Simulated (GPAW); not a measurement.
# WS2 (Tungstenite, R3m): the S K absorption edge, part 2 of 4

Aim: the dependence of the S K near-edge features of WS2 (Tungstenite, R3m) on volume.

GPAW 26.7.0; X-ray absorption from dipole matrix elements to empty bands, plane-wave PAW LDA.

So far. Step 2 (The field without a hole): The mesh shows a gap of 1.07 eV, so the hole is first treated in a charged cell, without the excited electron.

## (4) Spectrum with FCH, S atom 2

The holes are 5.5 Å apart. In GPAW the data set carries the hole's charge, so charge=0 means a charged cell and charge=-1 a neutral one. The excited electron is left out and a uniform background balances the charge. After the field has converged, empty bands are computed with the density fixed and the dipole matrix elements are summed.

The absorber has 3 W at 2.42 Å (pyramidal, site symmetry 3m).

xas.py

```python
import numpy as np
from ase import Atoms
from ase.parallel import parprint, paropen
from gpaw import GPAW, PW, FermiDirac, Mixer, MixerDif, setup_paths
from gpaw.test import gen
setup_paths.insert(0, '.')
gen('S', name='fch1s', xcname='LDA', corehole=(1, 0, 1), write_xml=True)
from gpaw.mpi import world
world.barrier()

atoms = Atoms('W3S6',
    cell=[[-4.737, -2.73490823, 0],
     [4.737, -2.73490823, 0],
     [1.579, 0.91163608, 6.16333333]],
    scaled_positions=[[0, 0, 0],
     [0.66666667, 0.33333333, 0],
     [0.33333333, 0.66666667, 0],
     [0.581, 0, 0.743],
     [0.24766667, 0.33333333, 0.743],
     [0.91433333, 0.66666667, 0.743],
     [0.7503, 0, 0.2509],
     [0.41696667, 0.33333333, 0.2509],
     [0.08363333, 0.66666667, 0.2509]],
    pbc=True)
atoms.calc = calc = GPAW(legacy_gpaw=True, mode=PW(430, force_complex_dtype=True), xc='LDA', setups={3: 'fch1s'},
    kpts={'size': (4, 4, 3), 'gamma': True}, occupations=FermiDirac(0.02),
    charge=0, mixer=Mixer(0.1, 5, 50), maxiter=150,
    convergence={'density': 0.0001, 'eigenstates': 1e-6}, txt='scf.txt')
energy = atoms.get_potential_energy() + calc.get_reference_energy()
ef = calc.get_fermi_level()
out = dict(energy=energy, fermi=ef, forces=atoms.get_forces().tolist())
parprint(f'all-electron energy {energy:.4f} eV, Fermi level {ef:.4f} eV')
ev = np.array([[calc.get_eigenvalues(k, s) for k in range(len(calc.get_ibz_k_points()))] for s in range(calc.get_number_of_spins())])
out['homo'], out['lumo'], out['counts'] = ev[ev < ef].max(), ev[ev > ef].min(), sorted(set((ev < ef).sum((0, 2)).tolist()))
out['filled'] = (ev[:, 0] < ef).sum(1).tolist()

from ase.units import Ha
from gpaw.xas import dipole_matrix_elements
nb = int(calc.get_number_of_electrons() / 2) + 113
top, nb = nb, nb + 8 + nb // 12
nscf = calc.fixed_density(kpts={'size': (5, 5, 4), 'gamma': True}, nbands=nb,
    convergence={'bands': top, 'eigenstates': 5e-3}, maxiter=60, txt='nscf.txt')
cell = atoms.cell.array
ops = [cell.T @ U.T @ np.linalg.inv(cell.T) for U in nscf.wfs.kd.symmetry.op_scc]
filled = [39]  # bands filled in the ground state, by spin
E = np.arange(-6, 34, 0.1)
fwhm = np.interp(E, [4, 25], [0.9, 3.5])
Y, X, zero, highest = 0, 0, 1e9, 1e9
for spin in range(nscf.get_number_of_spins()):
    wfs = nscf.wfs
    mine = wfs.bd.get_slice()  # this rank's bands
    A = dipole_matrix_elements(wfs.setups[3])
    eps = np.zeros((wfs.kd.nibzkpts, nb))
    d = np.zeros((3, A.shape[1], wfs.kd.nibzkpts, nb), complex)
    for kpt in wfs.kpt_u:
        if kpt.s == spin and 3 in kpt.P_ani:
            eps[kpt.k, mine] = kpt.eps_n * Ha
            d[:, :, kpt.k, mine] = (kpt.weight * wfs.nspins / 2) ** 0.5 * np.inner(A, kpt.P_ani[3])
    world.sum(eps)
    world.sum(d)
    T = np.einsum('amkn,bmkn->abkn', d, d.conj()).real
    T = sum(np.einsum('ai,ijkn,bj->abkn', R, T, R) for R in ops) / len(ops)
    empty = np.ones_like(eps, bool) & (np.arange(nb) >= filled[spin])
    zero, highest = min(zero, eps[empty].min()), min(highest, eps[:, top - 1].min())
    lines = [(eps, T, empty)] if spin == 0 else lines + [(eps, T, empty)]
for eps, T, empty in lines:
    f = np.einsum('aakn->akn', T).reshape(3, -1)
    x = eps.ravel() - zero
    w = np.interp(x, E, fwhm) / 2.35482
    g = np.exp(-0.5 * ((E[:, None] - x) / w) ** 2) / (w * (2 * np.pi) ** 0.5)
    Y = Y + (f * empty.ravel()) @ g.T
    X = X + (f * ~empty.ravel()) @ g.T
out.update(E=E.round(2).tolist(), xas=Y.tolist(), xes=X.tolist(), zero=zero, valid=highest - zero, nk=len(eps), nb=nb)
for i in range(0, len(E), 10):
    parprint(f'{E[i]:7.2f}', *(f'{v:10.3e}' for v in Y[:, i]))
import json
with paropen('out.json', 'w') as f:
    json.dump(out, f)
```

Started as:

```bash
$ OMP_NUM_THREADS=1 mpirun -n 4 gpaw python xas.py
```

Numbers of over 12 decimals in the logs are rounded to 6 here.

Output:

```text
Input parameters:
  convergence: {density: 0.0001,
                eigenstates: 1e-06}
  kpts: {gamma: True,
         size: (4, 4, 3)}
  maxiter: 150
  mixer: {backend: pulay,
          beta: 0.1,
          method: separate,
          nmaxold: 5,
          weight: 50}
  mode: {ecut: 430.0,
         force_complex_dtype: True,
         name: pw}
  occupations: {fixmagmom: False,
                name: fermi-dirac,
                width: 0.02}
  setups: {3: fch1s}

Initialize ...

[... PAW data sets ...]

Reference energy: -1378010.792436  # eV

Spin-paired calculation

[... convergence settings ...]
Symmetries present (total): 1
  [... symmetry matrices ...]

48 k-points: 4 x 4 x 3 Monkhorst-Pack grid + [1/8,1/8,0.000000]
26 k-points in the irreducible part of the Brillouin zone
       k-points in crystal coordinates                weights
   0:     0.00000000    0.00000000    0.00000000          1/48
   1:     0.00000000    0.00000000    0.33333333          2/48
   2:     0.00000000    0.25000000   -0.33333333          2/48
   3:     0.00000000    0.25000000    0.00000000          2/48
   4:     0.00000000    0.25000000    0.33333333          2/48
   5:     0.00000000    0.50000000    0.00000000          1/48
   6:     0.00000000    0.50000000    0.33333333          2/48
   7:     0.25000000   -0.25000000   -0.33333333          2/48
   8:     0.25000000   -0.25000000    0.00000000          2/48
   9:     0.25000000   -0.25000000    0.33333333          2/48
          ...
  25:     0.50000000    0.50000000    0.33333333          2/48

Wave functions: Plane wave expansion
  Cutoff energy: 430.000 eV
  Number of coefficients (min, max): 3221, 3244
  Pulay-stress correction: 0.000000 eV/Ang^3 (de/decut=0.000000)
  Using FFTW library
  Wavefunction extrapolation:
    Improved wavefunction reuse through dual PAW basis

Occupation numbers: Fermi-Dirac:
  width: 0.0200  # eV

Eigensolver
   Davidson(niter=2)

Densities:
  Coarse grid: 27*27*32 grid
  Fine grid: 54*54*64 grid
  Total Charge: 1.000000

Density mixing:
  Method: separate
  Backend: pulay
  Linear mixing parameter: 0.1
  old densities: 5
  Width of damping distribution: 1.1
  Damping of long wavelength oscillations: 50

[... Hamiltonian set-up ...]
Number of atoms: 9
Number of atomic orbitals: 63
Number of bands in calculation: 51
Number of valence electrons: 78
Bands to converge: occupied

... initialized

Initializing position-dependent things.

Density initialized from atomic densities
Creating initial wave functions:
  51 bands from LCAO basis set

             S      S

               S

        S       S       S
                 W

            W      W

Atomic positions and initial magnetic moments

Positions:
   0 W      0.000000    0.000000    0.000000    ( 0.0000,  0.0000,  0.0000)
   1 W     -1.579000   -2.734908    0.000000    ( 0.0000,  0.0000,  0.0000)
   2 W      1.579000   -2.734908    0.000000    ( 0.0000,  0.0000,  0.0000)
   3 S     -1.579000   -0.911636    4.579357    ( 0.0000,  0.0000,  0.0000)
   4 S      1.579000   -0.911636    4.579357    ( 0.0000,  0.0000,  0.0000)
   5 S      0.000000   -3.646544    4.579357    ( 0.0000,  0.0000,  0.0000)
   6 S     -3.158000   -1.823272    1.546380    ( 0.0000,  0.0000,  0.0000)
   7 S     -0.000000   -1.823272    1.546380    ( 0.0000,  0.0000,  0.0000)
   8 S      3.158000   -1.823272    1.546380    ( 0.0000,  0.0000,  0.0000)

Unit cell:
           periodic     x           y           z      points  spacing
  1. axis:    yes   -4.737000   -2.734908    0.000000    27     0.1700
  2. axis:    yes    4.737000   -2.734908    0.000000    27     0.1754
  3. axis:    yes    1.579000    0.911636    6.163333    32     0.1926

  Lengths:   5.469816   5.469816   6.427363
  Angles:   81.845857 106.479569 120.000000

Effective grid spacing dv^(1/3) = 0.1899

iter:   1   -97.688525
iter:   2   -96.369626   -0.96  -1.18
iter:   3   -94.696042   -1.19  -1.23
iter:   4   -94.571896   -2.25  -1.43
iter:   5   -94.523829   -1.83  -1.52
iter:   6   -94.524921   -2.56  -1.94
iter:   7   -94.476742   -2.54  -2.18
iter:   8   -94.476506   -3.34  -2.56
iter:   9   -94.468752c  -3.50  -2.56
iter:  10   -94.468632c  -4.39  -2.98
iter:  11   -94.468511c  -5.33  -3.05
iter:  12   -94.468463c  -5.76  -3.20
iter:  13   -94.468411c  -5.55  -3.29
iter:  14   -94.468399c  -6.54c -3.61
iter:  15   -94.468390c  -6.29c -3.79
iter:  16   -94.468389c  -7.33c -4.19c

Converged after 16 iterations.

Dipole moment: (0.092495, 0.053402, 0.070253) |e|*Ang

Energy contributions relative to reference atoms: (reference = -1378010.792436)

Kinetic:         +5.073308
Potential:      -34.779395
External:        +0.000000
XC:             -64.513762
Entropy (-ST):   -0.000000
Local:           -0.248540
SIC:             +0.000000
--------------------------
Free energy:    -94.468389
Extrapolated:   -94.468389

Showing only first 2 kpts
 Kpt  Band  Eigenvalues  Occupancy
  0    37      7.72389    2.00000
  0    38      7.73590    2.00000
  0    39      9.59320    0.00000
  0    40      9.59438    0.00000

  1    37      7.73638    2.00000
  1    38      8.27995    2.00000
  1    39      9.59521    0.00000
[...]
Fermi level: 8.90247

Gap: 1.055 eV
Transition (v -> c):
  (s=0, k=1, n=38, [0.00, 0.00, 0.33]) -> (s=0, k=5, n=39, [0.00, 0.50, 0.00])
Direct/indirect transitions are different
Direct gap: 1.315 eV
Transition at: (s=0, k=1, n=38, [0.00, 0.00, 0.33])

Forces in eV/Ang:
  0 W    -0.51555   -0.29766   -0.35868
  1 W     0.52223   -0.30885   -0.35611
  2 W    -0.00636    0.60667   -0.35612
  3 S    -0.00004   -0.00002   -0.09229
  4 S     0.00117    0.00168    0.63216
  5 S     0.00203    0.00018    0.63216
  6 S    -0.00477   -0.00275   -0.07556
  7 S     0.00188   -0.00236   -0.00076
  8 S    -0.00111    0.00282   -0.00076
Scalar-relativistic atomic LDA calculation for S (Sulfur, Z=16)
Core hole in 1s state (1s occupation: 1.0)
450 radial gridpoints.
|------------------------------------------------|
|------------------------------------------------|
[... the atom generator's iteration count ...]

Energy contributions:
-------------------------
Kinetic:     +307.027779
XC:           -20.036781
Potential:   -593.463960
-------------------------
Total:       -306.472962

state      eigenvalue         ekin         rmax
-----------------------------------------------
1s^1.0 :   -94.587655   125.271961        0.063
2s^2.0 :    -9.346963    20.537295        0.374
2p^6.0 :    -7.528664    20.376522        0.303
3s^2.0 :    -1.141348     3.532854        1.290
3p^4.0 :    -0.722112     2.839097        1.384
-----------------------------------------------
(units: Bohr and Hartree)

Generating PAW setup
Kinetic energy of the core from tauc = 289.375410
Cutoffs:
rc(s)=1.840
rc(p)=1.850
rc(d)=1.700
rc(vbar)=1.720
rc(comp)=1.430
rc(nct)=1.850

Kinetic energy of the core states: 288.605682
Charge: 1.0
Core electrons: 9.0
Valence electrons: 6.0
Pseudo-core charge: 0.024693
Shape function alpha=4.890
Pseudo-electron charge 6.344591
state    eigenvalue         norm
--------------------------------
3s(2) :    -1.141348     1.235204
*s    :    -0.141348
3p(4) :    -0.722112     0.962372
*p    :     0.277888
*d    :     0.000000
--------------------------------

Diagonalizing with gridspacing h=0.050

state   all-electron     PAW
-------------------------------
3s:      -1.141348    -1.142157
3p:      -0.722112    -0.722797
*d:                   -0.153507
*f:                   -0.016109
-------------------------------
all-electron energy -1378105.2608 eV, Fermi level 8.9025 eV
[...]
31.00  2.063e-06  2.062e-06  2.123e-06
  32.00  1.939e-06  1.937e-06  2.297e-06
  33.00  1.891e-06  1.884e-06  2.607e-06
```

Elapsed: 2.9 min, on 4 MPI ranks of Arm Neoverse V1, shared host; peak memory 0.46 GiB; 12 min of CPU time.

The S K spectrum, S atom 2, full core hole (charged cell) (energy from the lowest empty level; intensity scaled to a mean of 1 over the first 20 eV; polarised curves are means over the symmetry-equivalent atoms):

| E (eV) | isotropic | ε ⊥ c | ε ∥ c |
| --- | --- | --- | --- |
| -2.0 | 0.00 | 0.00 | 0.00 |
| -0.5 | 0.14 | 0.17 | 0.06 |
| 1.0 | 2.85 | 3.28 | 2.00 |
| 2.5 | 1.25 | 1.17 | 1.40 |
| 4.0 | 0.23 | 0.17 | 0.36 |
| 5.5 | 0.72 | 0.48 | 1.20 |
| 7.0 | 0.79 | 0.72 | 0.92 |
| 8.5 | 1.06 | 0.93 | 1.31 |
| 10.0 | 1.19 | 1.33 | 0.89 |
| 11.5 | 1.12 | 1.17 | 1.02 |
| 13.0 | 0.90 | 0.91 | 0.86 |
| 14.5 | 0.72 | 0.69 | 0.77 |
| 16.0 | 0.61 | 0.58 | 0.67 |
| 17.5 | 0.83 | 0.89 | 0.72 |
| 19.0 | 0.99 | 1.01 | 0.94 |
| 20.5 | 0.96 | 0.94 | 0.99 |
| 22.0 | 0.93 | 0.99 | 0.82 |
| 23.5 | 0.86 | 0.93 | 0.71 |
| 25.0 | 0.75 | 0.77 | 0.70 |
| 26.5 | 0.72 | 0.73 | 0.72 |
| 28.0 | 0.76 | 0.78 | 0.73 |
| 29.5 | 0.79 | 0.80 | 0.75 |
| 31.0 | 0.76 | 0.76 | 0.78 |

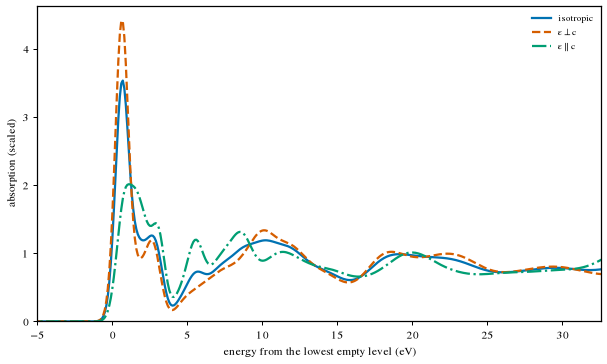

The S K edge, S atom 2, full core hole (charged cell): main maxima at 0.7, 2.6 and 10.2 eV.

Main maxima below 24 eV (height): 0.7 eV (3.53), 2.6 eV (1.26), 10.2 eV (1.19) and 19.1 eV (0.99). A K edge sees empty p states; the first features are S p mixed into the empty d states of the W neighbours, and the broad ones above probably into the cations' higher empty bands.

The hole costs E(hole) − E(ground) = 2465.31 eV, and the lowest empty level of the hole cell on the spectrum's mesh lies at 9.41 eV, which puts the zero at 2474.72 eV. One term is added: -16.82 eV, since the hole is spin-paired here and a spin-polarised one costs that much less in the free atom (computed apart). The photon energy is then 2457.90 eV. The functional and the charged cell's background leave an error in such absolute values: in the free atom LDA prices this hole 9.1 eV below PBE (computed apart), and PBE is itself good to a few eV.

## (5) Reference energy of the supercell

The cell changes for the next run, so it gets a reference energy of its own.

The cell differs from the one that the last finished run ended in (a 5.470 → 5.358 Å, b 5.470 → 5.358 Å, c 6.427 → 6.296 Å).

scf.py

```python
import numpy as np
from ase import Atoms
from ase.parallel import parprint, paropen
from gpaw import GPAW, PW, FermiDirac, Mixer, MixerDif, setup_paths
from gpaw.test import gen
setup_paths.insert(0, '.')
gen('S', name='nch1s', xcname='LDA', corehole=(1, 0, 0), write_xml=True)
from gpaw.mpi import world
world.barrier()

atoms = Atoms('W3S6',
    cell=[[-4.6402994, -2.67907811, 0],
     [4.6402994, -2.67907811, 0],
     [1.54676647, 0.89302604, 6.03751572]],
    scaled_positions=[[0, 0, 0],
     [0.66666667, 0.33333333, 0],
     [0.33333333, 0.66666667, 0],
     [0.581, 0, 0.743],
     [0.24766667, 0.33333333, 0.743],
     [0.91433333, 0.66666667, 0.743],
     [0.7503, 0, 0.2509],
     [0.41696667, 0.33333333, 0.2509],
     [0.08363333, 0.66666667, 0.2509]],
    pbc=True)
atoms.calc = calc = GPAW(legacy_gpaw=True, mode=PW(430, force_complex_dtype=True), xc='LDA', setups={3: 'nch1s'},
    kpts={'size': (4, 4, 3), 'gamma': True}, occupations=FermiDirac(0.02),
    charge=0, mixer=Mixer(0.1, 5, 50), maxiter=150,
    convergence={'density': 0.0001, 'eigenstates': 1e-6}, txt='scf.txt')
energy = atoms.get_potential_energy() + calc.get_reference_energy()
ef = calc.get_fermi_level()
out = dict(energy=energy, fermi=ef, forces=atoms.get_forces().tolist())
parprint(f'all-electron energy {energy:.4f} eV, Fermi level {ef:.4f} eV')
ev = np.array([[calc.get_eigenvalues(k, s) for k in range(len(calc.get_ibz_k_points()))] for s in range(calc.get_number_of_spins())])
out['homo'], out['lumo'], out['counts'] = ev[ev < ef].max(), ev[ev > ef].min(), sorted(set((ev < ef).sum((0, 2)).tolist()))
out['filled'] = (ev[:, 0] < ef).sum(1).tolist()
import json
with paropen('out.json', 'w') as f:
    json.dump(out, f)
```

Started as:

```bash
$ OMP_NUM_THREADS=1 mpirun -n 4 gpaw python scf.py
```

Output:

```text
Input parameters:
  convergence: {density: 0.0001,
                eigenstates: 1e-06}
  kpts: {gamma: True,
         size: (4, 4, 3)}
  maxiter: 150
  mixer: {backend: pulay,
          beta: 0.1,
          method: separate,
          nmaxold: 5,
          weight: 50}
  mode: {ecut: 430.0,
         force_complex_dtype: True,
         name: pw}
  occupations: {fixmagmom: False,
                name: fermi-dirac,
[...]
3s(2) :    -0.634959     1.191395
*s    :     0.365041
3p(4) :    -0.261139     0.997058
*p    :     0.738861
*d    :     0.000000
--------------------------------

Diagonalizing with gridspacing h=0.050

state   all-electron     PAW
-------------------------------
3s:      -0.634959    -0.635587
3p:      -0.261139    -0.261554
*d:                    0.043150
*f:                    0.074695
-------------------------------
all-electron energy -1380570.4904 eV, Fermi level 9.9043 eV
[key lines of the parts left out:]
Converged after 14 iterations.
Dipole moment: (0.105625, 0.060983, -0.099869) |e|*Ang
Free energy:    -74.668067
Fermi level: 9.90430
```

Elapsed: 32 s, on 4 MPI ranks; peak memory 0.24 GiB; 2.1 min of CPU time.

Reference energy: -1380570.490 eV with the cores included.

## (6) Spectrum with FCH, S atom 2

Shorter bonds are expected to push antibonding states and scattering resonances up, and longer ones down; the cell is scaled to test that.

Changed against the first core-hole run: volume scale from 1 to 0.94.

xas.py, as its differences from that of step 4:

```diff
@@ -11,5 +11,5 @@
 atoms = Atoms('W3S6',
-    cell=[[-4.737, -2.73490823, 0],
-     [4.737, -2.73490823, 0],
-     [1.579, 0.91163608, 6.16333333]],
+    cell=[[-4.6402994, -2.67907811, 0],
+     [4.6402994, -2.67907811, 0],
+     [1.54676647, 0.89302604, 6.03751572]],
     scaled_positions=[[0, 0, 0],
@@ -38,3 +38,3 @@
 from gpaw.xas import dipole_matrix_elements
-nb = int(calc.get_number_of_electrons() / 2) + 113
+nb = int(calc.get_number_of_electrons() / 2) + 107
 top, nb = nb, nb + 8 + nb // 12
```

Started as:

```bash
$ OMP_NUM_THREADS=1 mpirun -n 4 gpaw python xas.py
```

Output:

```text
Input parameters:
  convergence: {density: 0.0001,
                eigenstates: 1e-06}
  kpts: {gamma: True,
         size: (4, 4, 3)}
  maxiter: 150
  mixer: {backend: pulay,
          beta: 0.1,
          method: separate,
          nmaxold: 5,
          weight: 50}
  mode: {ecut: 430.0,
         force_complex_dtype: True,
         name: pw}
  occupations: {fixmagmom: False,
                name: fermi-dirac,
[...]
*p    :     0.277888
*d    :     0.000000
--------------------------------

Diagonalizing with gridspacing h=0.050

state   all-electron     PAW
-------------------------------
3s:      -1.141348    -1.142157
3p:      -0.722112    -0.722797
*d:                   -0.153507
*f:                   -0.016109
-------------------------------
all-electron energy -1378106.0235 eV, Fermi level 9.8231 eV
[...]
32.00  2.117e-06  2.116e-06  2.111e-06
  33.00  1.971e-06  1.970e-06  2.222e-06
[key lines of the parts left out:]
Converged after 17 iterations.
Dipole moment: (0.083310, 0.048099, 0.047349) |e|*Ang
Free energy:    -95.231043
Fermi level: 9.82308
```

Wall time 2.7 min (4 MPI ranks); peak memory 0.44 GiB.

| E (eV) | first run | this run |
| --- | --- | --- |
| -2.0 | 0.00 | 0.00 |
| -1.0 | 0.00 | 0.00 |
| 0.0 | 1.21 | 0.86 |
| 1.0 | 2.85 | 3.20 |
| 2.0 | 1.19 | 1.15 |
| 3.0 | 1.11 | 1.20 |
| 4.0 | 0.23 | 0.37 |
| 5.0 | 0.55 | 0.41 |
| 6.0 | 0.71 | 0.72 |
| 7.0 | 0.79 | 0.81 |
| 8.0 | 0.96 | 0.90 |
| 9.0 | 1.12 | 1.07 |
| 10.0 | 1.19 | 1.18 |
| 11.0 | 1.15 | 1.14 |
| 12.0 | 1.07 | 1.07 |
| 13.0 | 0.90 | 0.95 |
| 14.0 | 0.77 | 0.82 |
| 15.0 | 0.66 | 0.73 |
| 16.0 | 0.61 | 0.64 |
| 17.0 | 0.73 | 0.67 |
| 18.0 | 0.92 | 0.85 |
| 19.0 | 0.99 | 0.99 |
| 20.0 | 0.97 | 1.02 |
| 21.0 | 0.95 | 0.98 |
| 22.0 | 0.93 | 0.95 |
| 23.0 | 0.89 | 0.93 |
| 24.0 | 0.82 | 0.87 |
| 25.0 | 0.75 | 0.79 |
| 26.0 | 0.72 | 0.73 |
| 27.0 | 0.73 | 0.71 |
| 28.0 | 0.76 | 0.72 |
| 29.0 | 0.78 | 0.75 |
| 30.0 | 0.78 | 0.78 |
| 31.0 | 0.76 | 0.79 |
| 32.0 | 0.75 | 0.77 |

Against the first run the r.m.s. difference is 12 %. The highest intensity below 16 eV goes from 0.7 eV (3.53) to 0.8 eV (3.46).

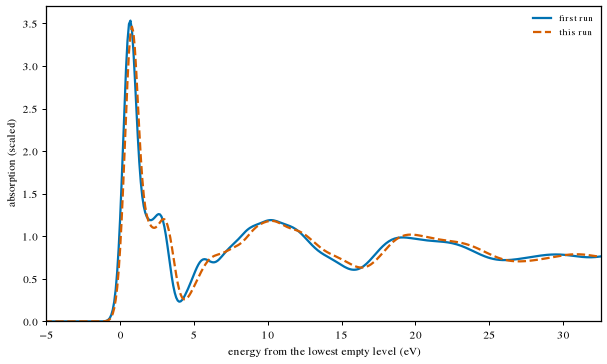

The effect of the change (volume scale from 1 to 0.94).

The photon energy of the zero moves by +0.06 eV.

## (7) Reference energy of the supercell

The cell changes for the next run, so it gets a reference energy of its own.

The cell differs from the one that the last finished run ended in (a 5.358 → 5.415 Å, b 5.358 → 5.415 Å, c 6.296 → 6.362 Å).

scf.py, as its differences from that of step 5:

```diff
@@ -11,5 +11,5 @@
 atoms = Atoms('W3S6',
-    cell=[[-4.6402994, -2.67907811, 0],
-     [4.6402994, -2.67907811, 0],
-     [1.54676647, 0.89302604, 6.03751572]],
+    cell=[[-4.68914824, -2.707281, 0],
+     [4.68914824, -2.707281, 0],
+     [1.56304941, 0.902427, 6.10107318]],
     scaled_positions=[[0, 0, 0],
```

Started as:

```bash
$ OMP_NUM_THREADS=1 mpirun -n 4 gpaw python scf.py
```

Output:

```text
Input parameters:
  convergence: {density: 0.0001,
                eigenstates: 1e-06}
  kpts: {gamma: True,
         size: (4, 4, 3)}
  maxiter: 150
  mixer: {backend: pulay,
          beta: 0.1,
          method: separate,
          nmaxold: 5,
          weight: 50}
  mode: {ecut: 430.0,
         force_complex_dtype: True,
         name: pw}
  occupations: {fixmagmom: False,
                name: fermi-dirac,
[...]
3s(2) :    -0.634959     1.191395
*s    :     0.365041
3p(4) :    -0.261139     0.997058
*p    :     0.738861
*d    :     0.000000
--------------------------------

Diagonalizing with gridspacing h=0.050

state   all-electron     PAW
-------------------------------
3s:      -0.634959    -0.635587
3p:      -0.261139    -0.261554
*d:                    0.043150
*f:                    0.074695
-------------------------------
all-electron energy -1380570.6158 eV, Fermi level 9.4678 eV
[key lines of the parts left out:]
Converged after 13 iterations.
Dipole moment: (0.110168, 0.063605, -0.096226) |e|*Ang
Free energy:    -74.793507
Fermi level: 9.46783
```

Wall time 30 s (4 MPI ranks); peak memory 0.24 GiB.

Reference energy: -1380570.616 eV with the cores included.

[end of part 2 of 4]

[Banner, clock and machine lines of the logs are left out without a mark of their own.]

[Logs are printed without paths, hosts, clocks, repeated set-up lines and the standing remarks that a program may print on its own settings, such as how far it seeks lower states.]

[Hosts, paths, dates, database ids (printed as entryN), source tags and the programs' standing remarks are cut or masked in the printed files.]

[Lists of maxima count a maximum above −3 eV only where it reaches 4 % of the highest in the window and stands out from its surroundings by 2 % of it (1.5 % where it reaches 55 %); shoulders and weaker maxima are passed over, and of the rest the first, up to two pre-edge ones and the few strongest are named.]
